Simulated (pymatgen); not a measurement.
# Powder pattern of MgI₂

MgI₂ (space group P3̄m1, No. 164), with a = 4.140 Å and c = 6.880 Å. This is a computed pattern, not a measured one: kinematic X-ray intensities for Cu Kα radiation (1.5418 Å) from 10° to 65°, with B factors of 0.5 to 0.8 Å² and neutral spherical atoms. Lines under 0.5 % of the strongest are left out. Each line is drawn as a peak 0.22° wide.

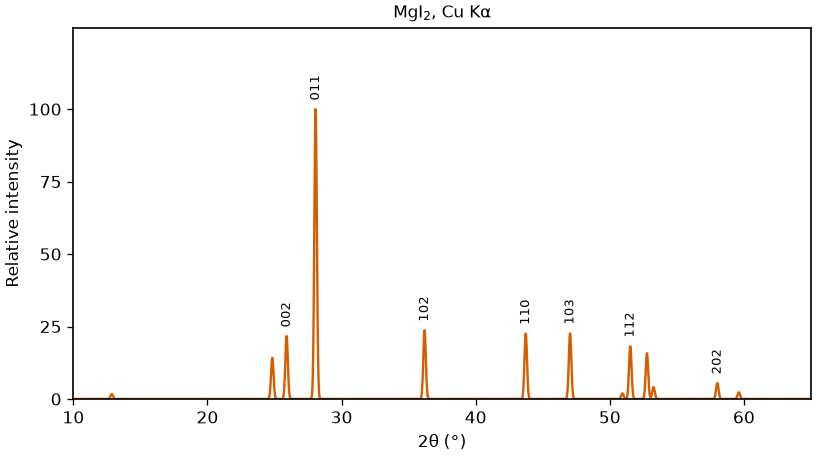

The strongest line is (011) at 2θ = 28.06°, which by Bragg's law belongs to a spacing of 3.179 Å. The next strongest, (102) at 36.19°, reaches 24 % of it. The lines (002) and (004) are orders of reflection by the same planes, stacked along the long c axis. Beyond 43° no line exceeds 23 %; atomic scattering factors for X-rays fall with angle.

The nine strongest lines:

| 2θ (°) | d (Å) | hkl | planes | relative intensity |
| --- | --- | --- | --- | --- |
| 24.83 | 3.585 | 100 | 6 | 14 |
| 25.90 | 3.440 | 002 | 2 | 22 |
| 28.06 | 3.179 | 011 | 12 | 100 |
| 36.19 | 2.482 | 102 | 12 | 24 |
| 43.73 | 2.070 | 110 | 6 | 23 |
| 47.04 | 1.932 | 103 | 12 | 23 |
| 51.53 | 1.774 | 112 | 12 | 18 |
| 52.77 | 1.735 | 201 | 12 | 16 |
| 58.02 | 1.590 | 202 | 12 | 6 |

The run (pymatgen, X-ray powder pattern, MgI2) took 1.3 s on 1 thread of Arm Neoverse V1, shared host.
